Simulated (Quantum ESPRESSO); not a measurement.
# Neighbours in GdCo₂Si₂, shell by shell

GdCo₂Si₂ (space group I4/mmm, No. 139); a = 3.850 Å and c = 9.737 Å. This is the relaxed structure, by PBE with D3(BJ) dispersion in Quantum ESPRESSO.

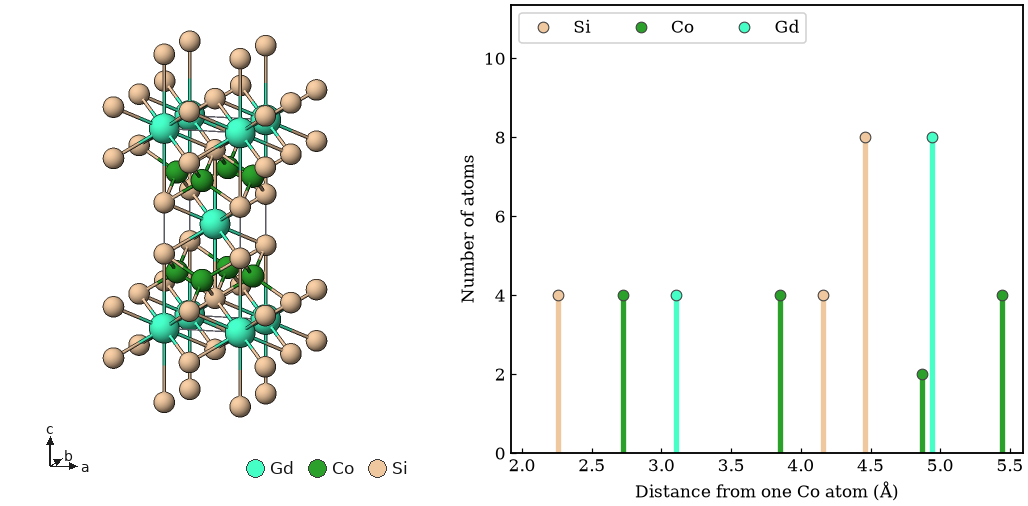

Counting outward from one Co, the atoms come in shells: 4 Si at 2.26 Å, 4 Co at 2.72 Å, 4 Gd at 3.10 Å and 4 Co at 3.85 Å. A pair distribution function has its peaks at these distances, each broadened by the atoms' motion. The nearest other Co atoms lie 2.72 Å away, 1.20 times as far as the first shell.

| distance (Å) | element | atoms |
| --- | --- | --- |
| 2.260 | Si | 4 |
| 2.722 | Co | 4 |
| 3.103 | Gd | 4 |
| 3.850 | Co | 4 |
| 4.157 | Si | 4 |
| 4.464 | Si | 8 |
| 4.869 | Co | 2 |
| 4.945 | Gd | 8 |
| 5.444 | Co | 4 |

Run time: 22 min on 4 MPI ranks of Intel Xeon Platinum 8375C at 2.90GHz (Ice Lake), shared host (Quantum ESPRESSO's pw.x, cell relaxation, PBE+D3(BJ), spin-polarised, GdCo2Si2, 5 atoms, k-mesh 8×8×8, cutoff 1306.1 eV).

[This study's Quantum ESPRESSO runs used version 7.5.]
